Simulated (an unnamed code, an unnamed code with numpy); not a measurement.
# BN: gap against V/V0, fitted and tested on a withheld row

System: BN, 1 B and 1 N in the cell, space group R3m. Cell as run: a = 3.723, b = 3.723, c = 3.723 Å, angles 39.2, 39.2, 39.2°, 2 atoms. From the study “BN: band edges against volume”.

Method: DFT r2SCAN, scalar-relativistic, plane waves, PAW; PAW set soft_1 (unnamed code). Settings shared by all rows: cutoff 600 eV, 9×9×9 k-mesh. A parabola through the 5 volumes nearest rest with the conduction minimum at F gives dE_g/dlnV = 2.23 eV at V/V0 = 1, and the pressures give a bulk modulus of 21 GPa there, so the gap moves by -108 meV/GPa. Semilocal functionals usually give gaps that are too small, and light masses that are too light along with them.

Computed values, one withheld:

| V/V0 | gap (eV) |
| --- | --- |
| 0.88 | 4.4863 |
| 0.91 | 4.5686 |
| 0.94 | 4.6468 |
| 0.96 | ? |
| 0.98 | 4.7438 |
| 1 | 4.7894 |
| 1.02 | 4.8330 |
| 1.04 | 4.8748 |
| 1.06 | 4.9143 |

**Question.** What gap should the row at V/V0 = 0.96 hold? Fit a suitable law to the other rows.

**Law.** While the same band edges bound the gap, it moves smoothly with the deformation; a parabola in u = ln(V/0.98) holds the slope and its change. In symbols, E_g = c0 + c1 u + c2 u², with gap in eV.

**Fit.** Least squares on 8 rows gives c0 = 4.74374, c1 = 2.27059 and c2 = -1.1614.

| V/V0 | u | computed | fit | computed − fit |
| --- | --- | --- | --- | --- |
| 0.88 | -0.10763 | 4.4863 | 4.48590 | 0.00040 |
| 0.91 | -0.074108 | 4.5686 | 4.56909 | -0.00049 |
| 0.94 | -0.041673 | 4.6468 | 4.64710 | -0.00030 |
| 0.98 | 0 | 4.7438 | 4.74374 | 0.00006 |
| 1 | 0.020203 | 4.7894 | 4.78914 | 0.00026 |
| 1.02 | 0.040005 | 4.8330 | 4.83272 | 0.00028 |
| 1.04 | 0.059423 | 4.8748 | 4.87457 | 0.00023 |
| 1.06 | 0.078472 | 4.9143 | 4.91477 | -0.00047 |

The slope at u = 0 is 2.27 eV per unit of ln V, the volume deformation potential of the gap.

**Prediction.** At V/V0 = 0.96, u = -0.020619, so the law predicts 4.69643 eV. The computed value is 4.6963 eV, 0.00013 below the prediction (under 0.1 % of it). The row lies between fitted rows, so this is an interpolation. The miss is smaller than the rms residual of the fit, 0.00034.

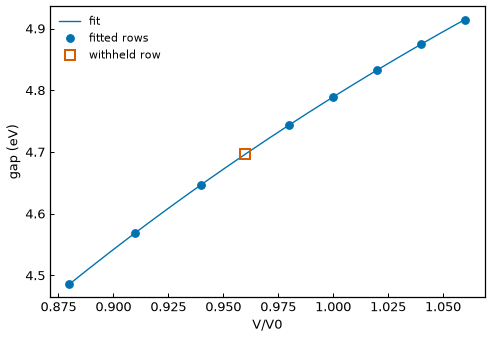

The rows, the fitted law and the withheld row.

Measured cost of this study's runs, whether or not they are used above (unnamed code, r2SCAN, BN, 2 atoms, k-mesh 9×9×9, cutoff 600 eV), all on 4 threads of Arm Neoverse V1, shared host:

| run | dense mesh | runs | wall time |
| --- | --- | --- | --- |
| SCF | – | 1 | 1.6 s |
| cell relaxation | – | 11 | 3.3 to 11 s each |
| SCF, dense-mesh levels and bands, from a saved state | 12×12×12 | 9 | 3 to 3.5 s each |
| SCF and states at listed k-points, from a saved state | – | 25 | 1.6 to 2.9 s each |

Each time is that of one step. Some steps read the files of earlier runs, which need not all be listed here.

[Hosts, paths, dates, database ids (printed as entryN), source tags and the programs' standing remarks are cut or masked in the printed files.]
